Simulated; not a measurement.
# Direct or indirect: MgTe (P6_3mc)

```cif
data_structure
_symmetry_space_group_name_H-M 'P6_3mc'
_symmetry_Int_Tables_number 186
_cell_length_a 4.5200
_cell_length_b 4.5200
_cell_length_c 7.3300
_cell_angle_alpha 90.000
_cell_angle_beta 90.000
_cell_angle_gamma 120.000
_cell_volume 129.69
loop_
_atom_site_label
_atom_site_type_symbol
_atom_site_symmetry_multiplicity
_atom_site_Wyckoff_symbol
_atom_site_fract_x
_atom_site_fract_y
_atom_site_fract_z
_atom_site_occupancy
Te1 Te 2 b 0.66667 0.33333 0.88500 1
Mg1 Mg 2 b 0.66667 0.33333 0.50000 1
```

Method: PBE, independent particles, without spin-orbit coupling, line width 0.1 eV (Gaussian). The band structure gives a fundamental gap of 2.56 eV. The spectrum of vertical transitions near the edge:

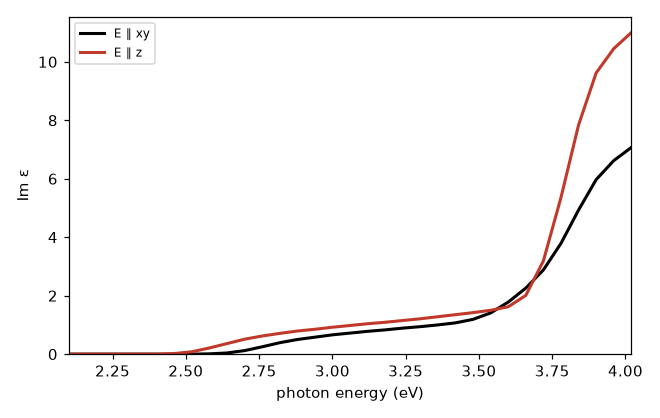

Problem. Is the gap direct or indirect, and about where do vertical transitions set in?

Solution. Direct: the band path has its least direct gap at the fundamental one, 2.56 eV, and the curves rise from there. Lines are broadened by 0.1 eV, which spreads the edge.

What the underlying runs cost (PBE, MgTe, 4 atoms, k-mesh 6×6×3, cutoff 420 eV), all on 4 threads of AMD EPYC 7R43 (Zen 3), shared host:

| run | dense mesh | wall time |
| --- | --- | --- |
| SCF and bands | – | 4.8 s |
| SCF and optical response | 9×9×5 | 92 s |

[Logs are printed without paths, hosts, clocks, repeated set-up lines and the standing remarks that a program may print on its own settings, such as how far it seeks lower states.]
